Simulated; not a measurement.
# Be_B in BAs (F-43m), charge −1

Wanted: the geometry of Be_B at charge −1 in BAs (F-43m), and the states that it brings. We take a cell of 64 host atoms with 1 B taken out and 1 Be put in.

Calculated with an electronic-structure code; plane-wave PAW DFT, PBE; relaxation and single points of a defect supercell at fixed charge in a uniform background.

## 1. Set-up

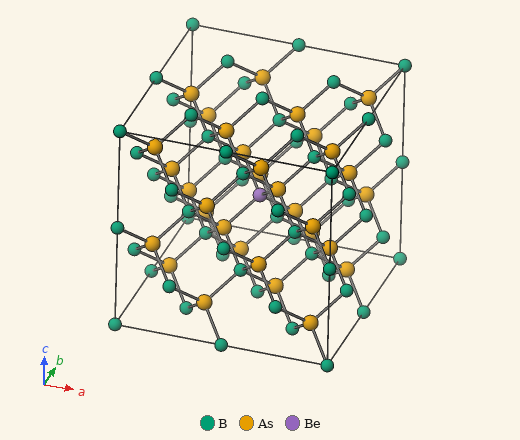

Start, viewed slightly off an axis; boron teal, arsenic orange, beryllium purple. Bonds to atoms that aren't drawn are left out. Some periodic images of atoms are drawn too.

The cell holds 64 atoms: 31 B, 32 As and 1 Be. Cell: a = 9.619 Å, b = 9.619 Å, c = 9.619 Å, α = 90.0°, β = 90.0°, γ = 90.0°. It derives from BAs (space group F-43m). Nearest the centre at fractional (0.500, 0.500, 0.500): Be57 at 0.00 Å, As8 at 2.08 Å, As46 at 2.08 Å, As31 at 2.08 Å, As53 at 2.08 Å, B58 at 3.40 Å, B60 at 3.40 Å, B59 at 3.40 Å. The cell carries charge −1.

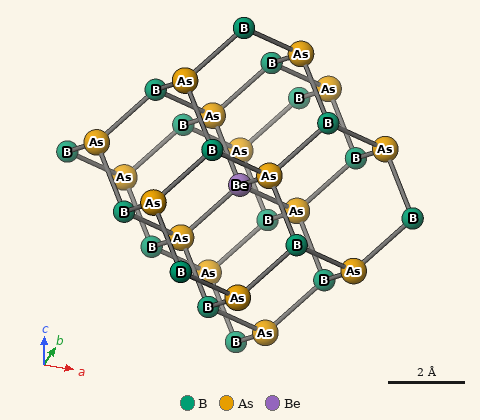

The atoms within 5 Å of the centre.

As a file:

```xyz
64
Lattice="9.6186 0.0000 0.0000 0.0000 0.0000 -9.6186 0.0000 9.6186 0.0000" Properties=species:S:1:pos:R:3 pbc="T T T"
B     0.0000    0.0000    0.0000
B     0.0000    2.4047   -2.4047
B     2.4047    2.4047    0.0000
B     2.4047    0.0000   -2.4047
As    1.2023    3.6070   -1.2023
As    1.2023    1.2023   -3.6070
As    3.6070    1.2023   -1.2023
As    3.6070    3.6070   -3.6070
B     0.0000    4.8093    0.0000
B     0.0000    7.2140   -2.4047
B     2.4047    7.2140    0.0000
B     2.4047    4.8093   -2.4047
As    1.2023    8.4163   -1.2023
As    1.2023    6.0116   -3.6070
As    3.6070    6.0116   -1.2023
As    3.6070    8.4163   -3.6070
B     0.0000    0.0000   -4.8093
B     0.0000    2.4047   -7.2140
B     2.4047    2.4047   -4.8093
B     2.4047    0.0000   -7.2140
As    1.2023    3.6070   -6.0116
As    1.2023    1.2023   -8.4163
As    3.6070    1.2023   -6.0116
As    3.6070    3.6070   -8.4163
B     0.0000    4.8093   -4.8093
B     0.0000    7.2140   -7.2140
B     2.4047    7.2140   -4.8093
B     2.4047    4.8093   -7.2140
As    1.2023    8.4163   -6.0116
As    1.2023    6.0116   -8.4163
As    3.6070    6.0116   -6.0116
As    3.6070    8.4163   -8.4163
B     4.8093    0.0000    0.0000
B     4.8093    2.4047   -2.4047
B     7.2140    2.4047    0.0000
B     7.2140    0.0000   -2.4047
As    6.0116    3.6070   -1.2023
As    6.0116    1.2023   -3.6070
As    8.4163    1.2023   -1.2023
As    8.4163    3.6070   -3.6070
B     4.8093    4.8093    0.0000
B     4.8093    7.2140   -2.4047
B     7.2140    7.2140    0.0000
B     7.2140    4.8093   -2.4047
As    6.0116    8.4163   -1.2023
As    6.0116    6.0116   -3.6070
As    8.4163    6.0116   -1.2023
As    8.4163    8.4163   -3.6070
B     4.8093    0.0000   -4.8093
B     4.8093    2.4047   -7.2140
B     7.2140    2.4047   -4.8093
B     7.2140    0.0000   -7.2140
As    6.0116    3.6070   -6.0116
As    6.0116    1.2023   -8.4163
As    8.4163    1.2023   -6.0116
As    8.4163    3.6070   -8.4163
Be    4.8093    4.8093   -4.8093
B     4.8093    7.2140   -7.2140
B     7.2140    7.2140   -4.8093
B     7.2140    4.8093   -7.2140
As    6.0116    8.4163   -6.0116
As    6.0116    6.0116   -8.4163
As    8.4163    6.0116   -6.0116
As    8.4163    8.4163   -8.4163
```

The host's dielectric constants go in as inputs: 9.86 for the electrons alone, 9.94 with the ions, from a response run on this crystal (DFPT, PBE) at that run's own cell.

The cell's shortest repeat is 9.6 Å.

## 2. Relaxation, PBE

Random displacements of about 0.03 Å break the site symmetry at the start, so that the relaxation can reach a distorted minimum if there is one. Forces are taken at the zone centre alone. The cell holds 1 electron more than the neutral one, with a uniform background that keeps it neutral on the whole.

The input, qm1.relax_smeared/input.yaml:

```yaml
crystal:
  lattice:
    - [4.80930556, 0.0, 0.0]
    - [0.0, 0.0, -4.80930556]
    - [0.0, 4.80930556, 0.0]
  atoms:
    - { symbol: B, position: [0.0, 0.0, 0.0] }
    - { symbol: B, position: [0.0, 0.5, 0.5] }
    - { symbol: B, position: [0.5, 0.0, 0.5] }
    - { symbol: B, position: [0.5, 0.5, 0.0] }
    - { symbol: As, position: [0.25, 0.25, 0.75] }
    - { symbol: As, position: [0.25, 0.75, 0.25] }
    - { symbol: As, position: [0.75, 0.25, 0.25] }
    - { symbol: As, position: [0.75, 0.75, 0.75] }
  supercell: [2, 2, 2]
  defects: [{ substitution: { at: 56, symbol: Be } }]
total_charge: -1
basis:
  ecutwfc: 420
  xc_grid: 2
hamiltonian:
  xc: pbe
  pseudopotentials: { kind: paw, paw: { folder: soft_1 } }
kpoints:
  mp_grid: { grid: [1, 1, 1] }
scf:
  occupations: { method: fermi_dirac, width: 0.01 }
  max_iter: 80
output:
  forces: true
  charged_corrections: { epsilon: 9.86, static_epsilon: 9.94 }
relax:
  f_tol: 0.008
  max_steps: 80
  random_displacement: { amplitude: 0.03, seed: 5 }
checkpoint:
  write: "../qm1.relax_smeared.run"
  compress: false
  write_wavefunctions: true
  write_every: 100000
```

Command:

```sh
dft run input.yaml --threads 4 --pin off --max-ram 7536MiB --backend cpu --events-out ev --progress --plain --runs-dir out
```

Numbers of over 12 decimals in the logs are rounded to 6 here.

The program printed:

```text
[... repeated set-up lines and file paths are left out, and long positions are rounded to six places ...]
Engine: dft, aarch64-unknown-linux-gnu
Pseudopotentials: kind: paw
Pseudopotential: B, paw, valence charge 3, recommended cutoff 420 eV (normal), soft_1/B.paw
Pseudopotential: As, paw, valence charge 15, recommended cutoff 420 eV (normal), soft_1/As.paw
Pseudopotential: Be, paw, valence charge 2, recommended cutoff 420 eV (normal), soft_1/Be.paw
Functional definition: PBE
  parameter kappa = 0.804
  parameter beta = 0.066725
  exchange = pbe_x(kappa = kappa, mu = beta*pi^2/3)
  correlation = pbe_c(beta = beta)
Crystal: 64 atoms, lattice volume = 889.892 Å³
Basis set: ecut = 420 eV, 17365 PW (Γ), exchange–correlation on 144×144×144 points (8 copies of the dense FFT grid, shifted against one another)
Bands: 352, of which v1, the nominal top of the filled ones, is band 288 counted from 1 (287 counted from 0)
Symmetry: 1 space group operations
k-points: 1
Non-local potential: B, projectors of the file, l = 0: 2, l = 1: 2, l = 2: 1
Non-local potential: As, projectors of the file, l = 0: 2, l = 1: 2, l = 2: 3, l = 3: 1
Non-local potential: Be, projectors of the file, l = 0: 2, l = 1: 2, l = 2: 1
PAW form: soft (Blöchl's): semilocal exchange-correlation on the pseudo side does not see the compensation charge
PAW one-centre angular grid: B, 110 points (default); XC on 64 Gauss nodes
PAW one-centre angular grid: As, 590 points (default); XC on 64 Gauss nodes
PAW one-centre angular grid: Be, 110 points (default); XC on 64 Gauss nodes
Initial density: superposition of atomic densities (chi_scale 0.1, normalization cell, long waves kept (reshape's long-wave potential 0.05 eV rms))
Initial wavefunctions: pseudopotential atomic-orbital guess
Functional: x = pbe(κ = 0.804, μ = 0.219515), c = pbe(β = 0.066725)
SCF iter   1: F=—  HF=-160328.232255 eV  |F-HF|=—  |Δ(HF+E_count)|=         —  Δρ=7.89e-2  dr2=7.49e1  ethr=3.10e-3  ⟨swp⟩=6.0  Hψ=1345  notcnv=0
preconditioner: auto → Resta (q_TF=auto, 2.537 Å⁻¹)  ε∞=4.6  [insulator: Δε(μ)=1.795 eV  Ē_g=10.455 eV  σ=0.010 eV  W_gap=1.00  n_scr=250 (ndim 8)  ℏωp=19.9 eV  f_vac=0.000  D(μ)=0.00/eV (n_scr^D=0)  ε∞_Penn≈4.6]
SCF iter   2: F=—  HF=-160309.600811 eV  |F-HF|=—  |Δ(HF+E_count)|=    1.86e1  Δρ=3.50e-2  dr2=1.27e1  ethr=3.10e-3  ⟨swp⟩=3.0  Hψ=556  notcnv=0  defer=52
SCF iter   3: F=—  HF=-160306.509007 eV  |F-HF|=—  |Δ(HF+E_count)|=    3.09e0  Δρ=1.04e-2  dr2=1.06e0  ethr=2.20e-3  ⟨swp⟩=2.0  Hψ=408  notcnv=0  defer=52
SCF iter   4: F=—  HF=-160306.438806 eV  |F-HF|=—  |Δ(HF+E_count)|=   7.02e-2  Δρ=3.01e-3  dr2=1.15e-1  ethr=1.84e-4  ⟨swp⟩=3.0  Hψ=710  notcnv=0  defer=52
SCF iter   5: F=—  HF=-160306.424231 eV  |F-HF|=—  |Δ(HF+E_count)|=   1.46e-2  Δρ=1.23e-3  dr2=1.03e-2  ethr=2.00e-5  ⟨swp⟩=3.0  Hψ=606  notcnv=0  defer=52
SCF iter   6: F=—  HF=-160306.441011 eV  |F-HF|=—  |Δ(HF+E_count)|=   1.68e-2  Δρ=2.04e-4  dr2=3.02e-4  ethr=1.78e-6  ⟨swp⟩=4.0  Hψ=612  notcnv=0  defer=52
SCF iter   7: F=—  HF=-160306.441207 eV  |F-HF|=—  |Δ(HF+E_count)|=   1.96e-4  Δρ=4.46e-5  dr2=2.06e-5  ethr=5.24e-8  ⟨swp⟩=2.0  Hψ=588  notcnv=0  defer=52
SCF iter   8: F=—  HF=-160306.441234 eV  |F-HF|=—  |Δ(HF+E_count)|=   2.74e-5  Δρ=1.30e-5  dr2=2.55e-6  ethr=3.57e-9  ⟨swp⟩=2.0  Hψ=588  notcnv=0  defer=52
SCF iter   9: F=-160306.441235 eV  HF=-160306.441235 eV  |F-HF|=2.31e-8  |Δ(HF+E_count)|=   1.54e-6  Δρ=3.95e-6  dr2=1.63e-7  ethr=2.78e-10  ⟨swp⟩=5.0  Hψ=1287  notcnv=0
SCF 1 converged in 9 iterations: F = -160306.441235 eV  dr2 = 1.63e-7
  greatest PAW one-centre occupation: 0.999 electrons in one spin orbital (limit 2), on the As atom at site 53 (counted from 0), in its partial waves of l = 2
relax step   1: F+E_penalty+E_count = -160306.44123550 eV  Δ(F+E_penalty+E_count) = +0.000e0 eV  max|allowed force component| = 1.143e0 eV/Å  Δτ_max = 0.0000 Å  (9 SCF iters, dr2 threshold 1.60e-6 eV, accepted)
[... the SCF cycles and remarks between the steps are left out from here to the last step ...]
relax step   2: F+E_penalty+E_count = -160306.97839930 eV  Δ(F+E_penalty+E_count) = -5.372e-1 eV  max|allowed force component| = 4.126e-1 eV/Å  Δτ_max = 0.0817 Å  (5 SCF iters, dr2 threshold 8.17e-5 eV, accepted)
relax step   3: F+E_penalty+E_count = -160307.13009495 eV  Δ(F+E_penalty+E_count) = -1.517e-1 eV  max|allowed force component| = 2.438e-2 eV/Å  Δτ_max = 0.0407 Å  (5 SCF iters, dr2 threshold 1.06e-5 eV, accepted)
SCF iter   1: F=—  HF=-160307.130924 eV  |F-HF|=—  |Δ(HF+E_count)|=         —  Δρ=1.36e-4  dr2=1.55e-4  ethr=2.95e-7  ⟨swp⟩=5.0  Hψ=713  notcnv=0  defer=52
SCF iter   2: F=—  HF=-160307.130892 eV  |F-HF|=—  |Δ(HF+E_count)|=   3.21e-5  Δρ=7.46e-5  dr2=4.33e-5  ethr=2.70e-8  ⟨swp⟩=2.0  Hψ=408  notcnv=0  defer=52
SCF iter   3: F=—  HF=-160307.130360 eV  |F-HF|=—  |Δ(HF+E_count)|=   5.33e-4  Δρ=1.32e-5  dr2=1.28e-6  ethr=7.52e-9  ⟨swp⟩=2.0  Hψ=440  notcnv=0  defer=52
SCF iter   4: F=—  HF=-160307.130360 eV  |F-HF|=—  |Δ(HF+E_count)|=   2.36e-7  Δρ=5.66e-6  dr2=2.20e-7  ethr=2.22e-10  ⟨swp⟩=2.0  Hψ=588  notcnv=0  defer=52
SCF iter   5: F=-160307.130360 eV  HF=-160307.130360 eV  |F-HF|=8.53e-9  |Δ(HF+E_count)|=   8.09e-8  Δρ=1.72e-6  dr2=3.37e-8  ethr=1.11e-11  ⟨swp⟩=5.0  Hψ=1221  notcnv=0
SCF 4 converged in 5 iterations: F = -160307.130360 eV  dr2 = 3.37e-8
relax step   4: F+E_penalty+E_count = -160307.13035964 eV  Δ(F+E_penalty+E_count) = -2.647e-4 eV  max|allowed force component| = 3.335e-4 eV/Å  Δτ_max = 0.0027 Å  (5 SCF iters, accepted)
NSCF: frozen V_eff on 1 k-points
the band table was solved once a step of the walk had ended and its energy, with any forces and stress, was formed, with the checks that follow a solve (1318 applications of the Hamiltonian). They found nothing against the state; [...]
SCF converged after 5 iterations
Free energy (F): -160307.130360 eV
Harris-Foulkes:  -160307.130360 eV  (|F-HF|=8.53e-9)
Internal energy: -160307.130360 eV  (E = F + TS)
E sigma→0 (E₀):  -160307.130360 eV
Fermi energy:    11.163987 eV
--- Per-component energies (eV) ---
  E_band       = -7084.252877
  E_kinetic    = 4697.922915
  E_local      = -63235.722377  (includes V_loc(G=0)·N_el)
  E_nonlocal   = -12306.605055
  E_hartree    = 35536.502401
  E_xc         = -3301.756453
  E_vxc        = -3595.244090  (∫ρ·V_xc dr)
  E_paw        = -66938.499147  (= ΣΔE_a)
  E_vpaw       = -3717.611012  (= ΣTr[D̂ρ^β])
  E_aug_tail   = -0.000158  (compensation charges beyond the density's cutoff)
  E_ewald      = -54758.972486
  E_smearing   = -0.000000  (= −TS)
  E_closure    = -0.000000  (closes the sum)
  E_deformation_potential = -16.614651  (in the stress; not in F)
  Σ components = -160307.130360   (vs F -160307.130360, Δ=0.00e0)
--- Forces (eV/Å), atoms counted from 1 ---
  atom   1  B     -0.00000418     0.00005359    -0.00012448
  atom   2  B     -0.00003068     0.00015756    -0.00009827
  [... 5 atoms left out ...]
  atom   8  As     0.00002178    -0.00000103     0.00002072
  [... 3 atoms left out ...]
  atom  12  B     -0.00017819     0.00000102    -0.00003282
  [... 6 atoms left out ...]
  atom  19  B      0.00000735    -0.00010301    -0.00006042
  [... 7 atoms left out ...]
  atom  27  B     -0.00002177     0.00009363    -0.00008979
  [... 3 atoms left out ...]
  atom  31  As     0.00010757     0.00006668    -0.00033231
  [... 10 atoms left out ...]
  atom  42  B      0.00007839     0.00033350     0.00020973
  [... 1 atom left out ...]
  atom  44  B      0.00002277     0.00005281     0.00001201
  [... 1 atom left out ...]
  atom  46  As    -0.00001870     0.00007302    -0.00004957
  [... 6 atoms left out ...]
  atom  53  As     0.00018282    -0.00006104     0.00015368
  [... 3 atoms left out ...]
  atom  57  Be    -0.00002717     0.00007413    -0.00018950
  [... 7 atoms left out ...]
  max |Σ_I F_I| component: 1.37e-5 eV/Å
--- Charged-cell corrections in eV (Makov–Payne, q = -1.000 e, ε = 9.940) ---
  F (periodic)     = -160307.130360  (uncorrected; the corrections below are reported, never added to it)
  E_corr1          = +0.213662  (monopole, q²α_M/2εL)
  F Makov-Payne    = -160306.916697  (F + E_corr1; no measured alignment; for a localised charge, not one spread in a band: unchecked)
  no potential alignment in this run, which stands beside a crystal: run the host's input off dft write-host-input, and read the two finished runs by dft place-levels (neither reads a slab, a wire or a sheet, whose cell leaves a vacuum)
--- Band table (eV) ---
  k-point 0: bands = ["-25.4785", "-25.4750", "-25.4750", "-25.4750", [... 344 left out ...] "16.4270", "16.4270", "16.4537", "16.4537"]
--- Relaxed structure (4 steps of the walk, 4 accepted, 0 SCFs on fresh bases) ---
  F+E_penalty+E_count = -160307.13035964 eV   max|allowed force component| = 3.335e-4 eV/Å
  atoms:
    - { symbol: B, position: [0.000115, 0.000314, 2.4122441067028048e-5] }
    - { symbol: B, position: [-4.7622556363322335e-5, 0.250458, 0.250167] }
    [... 5 atoms left out ...]
    - { symbol: As, position: [0.371463, 0.371665, 0.371375] }
    [... 3 atoms left out ...]
    - { symbol: B, position: [0.248695, 0.248899, 0.498267] }
    [... 6 atoms left out ...]
    - { symbol: B, position: [0.248696, 0.498557, 0.248610] }
    [... 7 atoms left out ...]
    - { symbol: B, position: [0.248693, 0.502070, 0.751442] }
    [... 3 atoms left out ...]
    - { symbol: As, position: [0.371462, 0.628957, 0.628673] }
    [... 10 atoms left out ...]
    - { symbol: B, position: [0.501869, 0.248903, 0.751436] }
    [... 1 atom left out ...]
    - { symbol: B, position: [0.751531, 0.248897, 0.501781] }
    [... 1 atom left out ...]
    - { symbol: As, position: [0.628765, 0.371667, 0.628671] }
    [... 6 atoms left out ...]
    - { symbol: As, position: [0.628758, 0.628968, 0.371376] }
    [... 3 atoms left out ...]
    - { symbol: Be, position: [0.500114, 0.500312, 0.500022] }
    [... 7 atoms left out ...]
```

Run time: 33 s. Hardware: 4 threads of Arm Neoverse V1, shared host; peak memory 1.3 GiB.

The steps of the relaxation:

```csv
step,energy less that of the first step (eV),largest force component (eV/Å)
1,0.0000,1.1432
2,-0.5372,0.4126
3,-0.6889,0.0244
4,-0.6891,0.0003
```

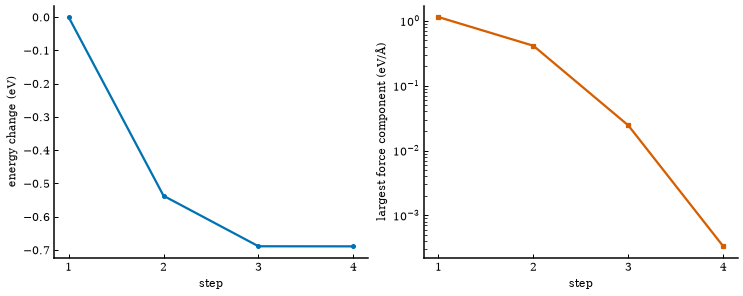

Energy and largest force along the relaxation.

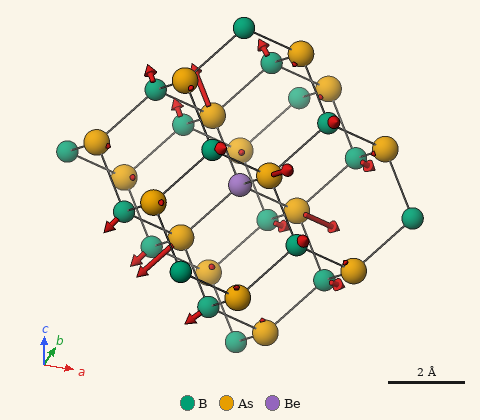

Displacements in the relaxation from the typed sites near the centre, exaggerated, the mean shift taken out; the longest in the cell stands for 0.06 Å.

The atoms that moved most (Å, from the sites as typed, ahead of the random displacement, the mean shift of all atoms taken out):

```csv
atom,dx,dy,dz,length
As8,-0.035,-0.035,0.035,0.061
As53,0.035,-0.035,-0.035,0.061
As46,0.035,0.035,0.035,0.061
As31,-0.035,0.035,-0.035,0.061
B50,0.017,-0.014,-0.014,0.026
B34,-0.017,-0.014,0.014,0.026
B44,0.014,0.017,0.014,0.026
B27,-0.014,0.014,-0.017,0.026
```

The largest force component ends at 0.0003 eV/Å, within the tolerance of 0.008 eV/Å. The energy fell by 0.69 eV, counted from the randomly displaced start.

Neighbours of Be57 at the end:

```csv
atom,distance (Å)
As8,2.143
As46,2.143
As53,2.143
As31,2.143
B42,3.420
B51,3.420
B34,3.420
B19,3.420
B44,3.420
B12,3.420
B28,3.420
B58,3.420
B60,3.420
B59,3.420
B50,3.420
B27,3.420
```

(Continued in part 2 of 2.)

[Logs are printed without paths, hosts, clocks, repeated set-up lines and the standing remarks that a program may print on its own settings, such as how far it seeks lower states.]

[Hosts, paths, dates, database ids (printed as entryN), source tags and the programs' standing remarks are cut or masked in the printed files.]

[A defect's name tells the site on which it was built; relaxed atoms can leave that site.]

[For some hosts the program warned that the k-mesh of the response run may be too coarse for force constants and the static dielectric constant; such warnings are not shown here.]
